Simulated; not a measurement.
## Cu (fcc): relaxation for a chemical potential

Aim: the relaxed structure and energy per atom of Cu (fcc), a reference for formation energies.

Calculated with an electronic-structure code; plane-wave PAW DFT, r2SCAN; relaxation of a reference phase for chemical potentials; PAW set soft_1.

**Measured values to reproduce.**

“Multiple origins of extra electron diffractions in fcc metals” (2023, arxiv:2311.10326) quotes from earlier work for Cu, face-centered cubic (literature value used as simulation input, 300 K): lattice constant a (cubic lattice parameter, quoted experimental value) 3.615 Å [literature value at ambient conditions, used as fixed simulation input].

**1. Set-up**

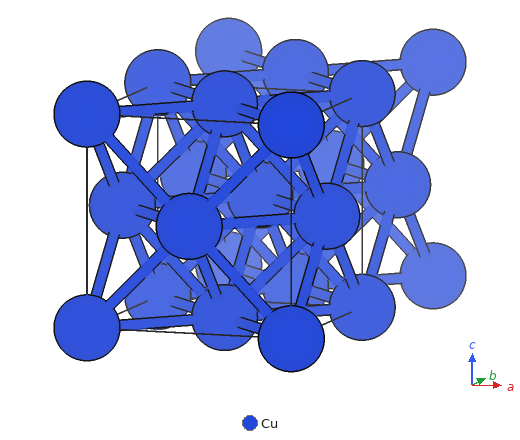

The cell as given, slightly off an axis (copper blue). 1×2×1 cells are drawn. This picture shows the conventional cell, with its axes. Some periodic images of atoms are drawn too.

**2. Reference phase**

Cell and atoms are relaxed together, until forces and stress fall under their thresholds.

The input, Cu.r2scan/input.yaml:

```yaml
crystal:
  lattice:
    - [0.0, 1.80748, 1.80748]
    - [1.80748, 0.0, 1.80748]
    - [1.80748, 1.80748, 0.0]
  atoms:
    - { symbol: Cu, position: [0.0, 0.0, 0.0] }
basis:
  ecutwfc: 500
  xc_grid: 2
hamiltonian:
  xc: r2scan
  pseudopotentials: { kind: paw, paw: { folder: soft_1 } }
kpoints:
  mp_grid: { grid: [18, 18, 18] }
scf:
  occupations: { method: fermi_dirac, width: 0.05 }
  max_iter: 150
output:
  forces: true
  stress: true
relax:
  f_tol: 0.01
  max_steps: 60
  cell: {}
checkpoint:
  write: "../Cu.r2scan.run"
  compress: false
  write_wavefunctions: false
  write_every: 100000
```

Command:

```
$ dft run input.yaml --threads 8 --pin off --max-ram 13189MiB --backend cpu --events-out ev --progress --plain --runs-dir out
```

Numbers of over 12 decimals in the logs are rounded to 6 here.

Output:

```text
[... repeated set-up lines and file paths are left out, and long positions are rounded to six places ...]
Engine: dft, aarch64-unknown-linux-gnu
Pseudopotentials: kind: paw
Pseudopotential: Cu, paw, valence charge 19, recommended cutoff 500 eV (meta_gga), soft_1/Cu.paw
Functional definition: r2SCAN
  parameter k0 = 0.174
  parameter k1 = 0.065
  parameter a1 = 4.9479
  exchange = r2scan_x(k0 = k0, k1 = k1, a1 = a1)
  correlation = r2scan_c
Crystal: 1 atoms, lattice volume = 11.810 Å³
Basis set: ecut = 500 eV, 307 PW (Γ), exchange–correlation on 40×40×40 points (8 copies of the dense FFT grid, shifted against one another)
Bands: 14, of which v1, the nominal top of the filled ones, is band 10 counted from 1 (9 counted from 0)
Symmetry: 48 space group operations
Space group: Fm-3m (ITA 225), of the structure as read, at distance tolerance 2.3e-5 Å
k-points: 195 of 5832
Non-local potential: Cu, projectors of the file, l = 0: 3, l = 1: 2, l = 2: 3, l = 3: 1
PAW form: soft (Blöchl's): semilocal exchange-correlation on the pseudo side does not see the compensation charge
PAW frozen core: Cu, regenerated for the run's functional (the file was generated under x = pbe(κ = 0.804, μ = 0.219515), c = pbe(β = 0.066725))
PAW one-centre angular grid: Cu, 590 points (default); XC on 160 Gauss nodes
Initial density: superposition of atomic densities (chi_scale 0.1, normalization cell)
Initial wavefunctions: pseudopotential atomic-orbital guess
Functional: x = r2scan, c = r2scan; τ floored in thin density (d = 2e-4 eV/Å³)
SCF iter   1: F=—  HF=-6631.734528 eV  |F-HF|=—  |Δ(HF+E_count)|=         —  Δρ=2.04e-1  dr2=2.98e0  dr2_τ=2.92e-3  ethr=3.10e-3  ⟨swp⟩=5.6  Hψ=13724  notcnv=0
preconditioner: auto → none  [metal: Δε(μ)=0.070 eV  Ē_g=16.759 eV  σ=0.050 eV  W_gap=0.32  n_scr=0 (ndim 8)  ℏωp=35.8 eV  f_vac=0.000  D(μ)=0.44/eV (n_scr^D=0)]
SCF iter   2: F=—  HF=-6632.050130 eV  |F-HF|=—  |Δ(HF+E_count)|=   3.16e-1  Δρ=2.02e-1  dr2=2.38e0  dr2_τ=3.78e-2  ethr=3.10e-3  ⟨swp⟩=2.8  Hψ=7222  notcnv=0  defer=51
SCF iter   3: F=—  HF=-6631.250130 eV  |F-HF|=—  |Δ(HF+E_count)|=   8.00e-1  Δρ=2.05e-2  dr2=4.19e-2  dr2_τ=1.03e-3  ethr=3.10e-3  ⟨swp⟩=2.7  Hψ=6765  notcnv=0  defer=61
SCF iter   4: F=—  HF=-6631.248706 eV  |F-HF|=—  |Δ(HF+E_count)|=   1.42e-3  Δρ=4.60e-3  dr2=2.19e-3  dr2_τ=2.49e-5  ethr=2.20e-4  ⟨swp⟩=2.9  Hψ=5319  notcnv=0  defer=61
SCF iter   5: F=—  HF=-6631.249912 eV  |F-HF|=—  |Δ(HF+E_count)|=   1.21e-3  Δρ=5.44e-3  dr2=1.98e-3  dr2_τ=4.64e-6  ethr=1.15e-5  ⟨swp⟩=2.0  Hψ=4639  notcnv=0  defer=61
SCF iter   6: F=—  HF=-6631.249568 eV  |F-HF|=—  |Δ(HF+E_count)|=   3.44e-4  Δρ=6.78e-5  dr2=1.64e-7  dr2_τ=1.55e-8  ethr=1.04e-5  ⟨swp⟩=1.7  Hψ=3315  notcnv=0  defer=61
SCF iter   7: F=—  HF=-6631.249574 eV  |F-HF|=—  |Δ(HF+E_count)|=   5.30e-6  Δρ=2.18e-5  dr2=3.31e-8  dr2_τ=5.99e-9  ethr=5.26e-10  ⟨swp⟩=4.2  Hψ=9101  notcnv=0
SCF iter   8: F=-6631.249574 eV  HF=-6631.249574 eV  |F-HF|=8.80e-10  |Δ(HF+E_count)|=   4.14e-9  Δρ=3.64e-6  dr2=7.79e-10  dr2_τ=6.03e-11  ethr=1.74e-10  ⟨swp⟩=2.0  Hψ=8207  notcnv=0
SCF 1 converged in 8 iterations: F = -6631.249574 eV  dr2 = 7.79e-10
  greatest PAW one-centre occupation: 1.001 electrons in one spin orbital (limit 2), on the Cu atom at site 0 (counted from 0), in its partial waves of l = 0
relax step   1: F+E_penalty+E_count = -6631.24957354 eV  Δ(F+E_penalty+E_count) = +0.000e0 eV  max|allowed force component| = 0.000e0 eV/Å  Δτ_max = 0.0000 Å  P = -4.437 GPa  Ω = 11.810 Å³  (8 SCF iters, dr2 threshold 1.00e-7 eV, accepted)
[... the SCF cycles and remarks between the steps are left out from here to the last step ...]
relax step   2: F+E_penalty+E_count = -6631.25339483 eV  Δ(F+E_penalty+E_count) = -3.821e-3 eV  max|allowed force component| = 0.000e0 eV/Å  Δτ_max = 0.0000 Å  P = -2.210 GPa  Ω = 11.631 Å³  energy of the carried Pulay correction = +8.937e-5 eV  (7 SCF iters, dr2 threshold 1.00e-7 eV, accepted)
relax step   3: F+E_penalty+E_count = -6631.25461637 eV  Δ(F+E_penalty+E_count) = -1.222e-3 eV  max|allowed force component| = 0.000e0 eV/Å  Δτ_max = 0.0000 Å  P = +0.137 GPa  Ω = 11.459 Å³  energy of the carried Pulay correction = +1.767e-4 eV  (7 SCF iters, dr2 threshold 1.00e-7 eV, accepted)
relax step   4: F+E_penalty+E_count = -6631.25461539 eV  Δ(F+E_penalty+E_count) = +9.752e-7 eV  max|allowed force component| = 0.000e0 eV/Å  Δτ_max = 0.0000 Å  P = -0.005 GPa  Ω = 11.469 Å³  energy of the carried Pulay correction = +1.716e-4 eV  (4 SCF iters, dr2 threshold 4.72e-8 eV, accepted)
Initial wavefunctions: pseudopotential atomic-orbital guess (no wavefunctions were taken with the density)
iter 1 solved again at ethr=1.16e-9 eV; its pass at ethr=3.10e-3 eV (dr2=2.20e-7 eV) is discarded
SCF iter   1: F=—  HF=-6631.254465 eV  |F-HF|=—  |Δ(HF+E_count)|=         —  Δρ=9.78e-5  dr2=3.29e-7  dr2_τ=4.23e-7  ethr=1.16e-9  ⟨swp⟩=3.4  Hψ=22352  notcnv=0
SCF iter   2: F=—  HF=-6631.254465 eV  |F-HF|=—  |Δ(HF+E_count)|=   2.83e-7  Δρ=1.22e-4  dr2=7.37e-7  dr2_τ=1.17e-8  ethr=1.16e-9  ⟨swp⟩=2.0  Hψ=4400  notcnv=0
SCF iter   3: F=—  HF=-6631.254466 eV  |F-HF|=—  |Δ(HF+E_count)|=   9.94e-7  Δρ=2.36e-4  dr2=3.45e-6  dr2_τ=3.74e-8  ethr=1.16e-9  ⟨swp⟩=2.0  Hψ=4601  notcnv=0  recentre
SCF iter   4: F=—  HF=-6631.254465 eV  |F-HF|=—  |Δ(HF+E_count)|=   9.72e-7  Δρ=3.46e-6  dr2=5.08e-10  dr2_τ=4.08e-11  ethr=1.16e-9  ⟨swp⟩=2.0  Hψ=4600  notcnv=0
SCF iter   5: F=—  HF=-6631.254465 eV  |F-HF|=—  |Δ(HF+E_count)|=  1.32e-10  Δρ=5.11e-7  dr2=7.97e-12  dr2_τ=2.68e-12  ethr=1.00e-12  ⟨swp⟩=3.7  Hψ=11974  notcnv=0
SCF iter   6: F=-6631.254465 eV  HF=-6631.254465 eV  |F-HF|=9.09e-13  |Δ(HF+E_count)|=  3.27e-11  Δρ=8.23e-8  dr2=3.51e-13  dr2_τ=1.86e-14  ethr=1.00e-12  ⟨swp⟩=4.6  Hψ=9455  notcnv=0
SCF 5 converged in 6 iterations: F = -6631.254465 eV  dr2 = 3.51e-13
relax step   5: F+E_penalty+E_count = -6631.25446513 eV  Δ(F+E_penalty+E_count) = +1.503e-4 eV  max|allowed force component| = 0.000e0 eV/Å  Δτ_max = 0.0000 Å  P = -0.023 GPa  Ω = 11.469 Å³  stress off target by 2.32e-2 GPa  SCF on the basis re-selected at this cell (its energy is not comparable with the rows above)  (6 SCF iters)
basis re-selected at this cell: Δ(F+E_penalty+E_count) = +1.503e-4 eV, ΔP = -0.018 GPa vs the last step (what re-selecting the basis moved, of the pressure what is left beyond the Pulay correction that the steps carried, after the strain that the cell walked [...]
SCF converged after 6 iterations
Free energy (F): -6631.254465 eV
Harris-Foulkes:  -6631.254465 eV  (|F-HF|=9.09e-13)
Internal energy: -6631.251921 eV  (E = F + TS)
E sigma→0 (E₀):  -6631.253193 eV
Entropy (-TS):   -0.002544 eV (-2.544 meV/atom)
Fermi energy:    16.743859 eV
--- Per-component energies (eV) ---
  E_band       = -383.767963
  E_kinetic    = 261.010524
  E_local      = -4462.419915  (includes V_loc(G=0)·N_el)
  E_nonlocal   = 898.147006
  E_hartree    = 1896.078809
  E_xc         = -62.713121
  E_vxc        = -91.458322  (∫ρ·V_xc dr)
  E_paw        = -1832.180746  (= ΣΔE_a)
  E_vpaw       = -787.085000  (= ΣTr[D̂ρ^β])
  E_aug_tail   = 0.000423  (compensation charges beyond the density's cutoff)
  E_vtau       = 5.879749  (kinetic-family band-sum trace: ∫τ·v_τ [+ j·A + Jᵃ·Aᵃ] dr)
  E_ewald      = -3328.873795
  E_core_change = -0.301107  (= ΣΔE_core)
  E_smearing   = -0.002544  (= −TS)
  E_closure    = 0.000000  (closes the sum)
  Σ components = -6631.254465   (vs F -6631.254465, Δ=0.00e0)
--- Forces (eV/Å), atoms counted from 1 ---
  atom   1  Cu    -0.00000000     0.00000000    -0.00000000
  max |Σ_I F_I| component: 1.15e-31 eV/Å
--- Stress (GPa, compression-positive) ---
       -0.023171       0.000000       0.000000
        0.000000      -0.023171       0.000000
        0.000000       0.000000      -0.023171
  P = ⅓ Tr σ = -0.0232 GPa (-0.232 kbar)
--- Relaxed structure (4 steps of the walk, 4 accepted, 1 SCFs on fresh bases) ---
  F+E_penalty+E_count = -6631.25446513 eV   max|allowed force component| = 0.000e0 eV/Å   (the final SCF, on the basis selected at the relaxed cell)
  cell:  # Å, volume = 11.4687 Å³
    - [0, 1.789897, 1.789897]
    - [1.789897, 0, 1.789897]
    - [1.789897, 1.789897, 0]
  atoms:
    - { symbol: Cu, position: [0.0, 0.0, 0.0] }
```

The job ended after 2.4 s (8 threads of Arm Neoverse V2, shared host; peak memory 0.34 GiB).

Relaxation path:

| step | energy less that of the first step (eV) | largest force component (eV/Å) | pressure (GPa) | volume (Å³) |
| --- | --- | --- | --- | --- |
| 1 | 0.0000 | 0.0000 | -4.44 | 11.81 |
| 2 | -0.0038 | 0.0000 | -2.21 | 11.63 |
| 3 | -0.0050 | 0.0000 | 0.14 | 11.46 |
| 4 | -0.0050 | 0.0000 | -0.01 | 11.47 |
| 5* | -0.0049 | 0.0000 | -0.02 | 11.47 |

Relaxation steps marked * repeat the geometry before them on a plane-wave basis chosen anew for their cell, so energy and pressure can jump there.

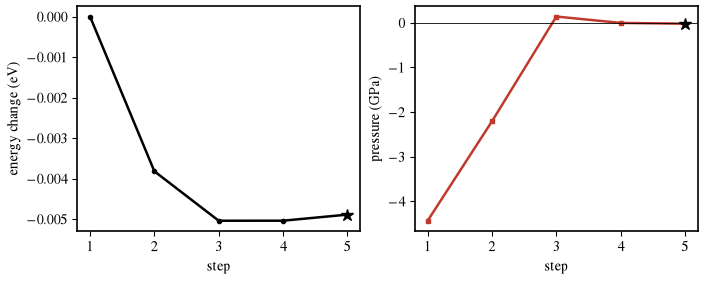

Energy and pressure along the relaxation. Stars mark steps on a basis chosen anew.

| conventional cell, symmetrised | before | after | change |
| --- | --- | --- | --- |
| a (Å) | 3.615 | 3.580 | -1.0 % |
| b (Å) | 3.615 | 3.580 | -1.0 % |
| c (Å) | 3.615 | 3.580 | -1.0 % |
| volume (Å³/atom) | 11.81 | 11.47 | -2.9 % |

The relaxed structure:

```xyz
1
Lattice="0.0000 1.7899 1.7899 1.7899 0.0000 1.7899 1.7899 1.7899 0.0000" Properties=species:S:1:pos:R:3 pbc="T T T"
Cu    0.0000    0.0000    0.0000
```

This step gave:

```
energy per atom on the program's zero : -6631.2532 eV
```

The relaxation ends with a pressure of -0.02 GPa.

**3. Results**

```
volume per atom, start and end   : 11.81 and 11.47 Å³
cell vectors at the end, lengths : 2.531, 2.531, 2.531 Å
```

In words: The cell shrank by 2.9 % in volume. The energy per atom is on the program's own zero and has a meaning only in differences between runs alike.

Calculation against experiment:

| quantity | measured | r2SCAN |
| --- | --- | --- |
| lattice constant a (Å) | 3.615 | 3.580 (-1.0 %) |

Measured values from arxiv:2311.10326 (2023).

**Verdict.** The lattice constant a is off by -1.0 %: fair agreement. The grades are ours: good and fair within 0.7 and 1.5 % for the lattice constant a. For lattice constants the calculation has a static lattice, without zero-point motion or thermal expansion (measured at up to 300 K).

[Logs are printed without paths, hosts, clocks, repeated set-up lines and the standing remarks that a program may print on its own settings, such as how far it seeks lower states.]

[Elemental Th, Pa, Ac and Ra were run at their measured lattice, without relaxation.]

[Hosts, paths, dates, database ids (printed as entryN), source tags and the programs' standing remarks are cut or masked in the printed files.]
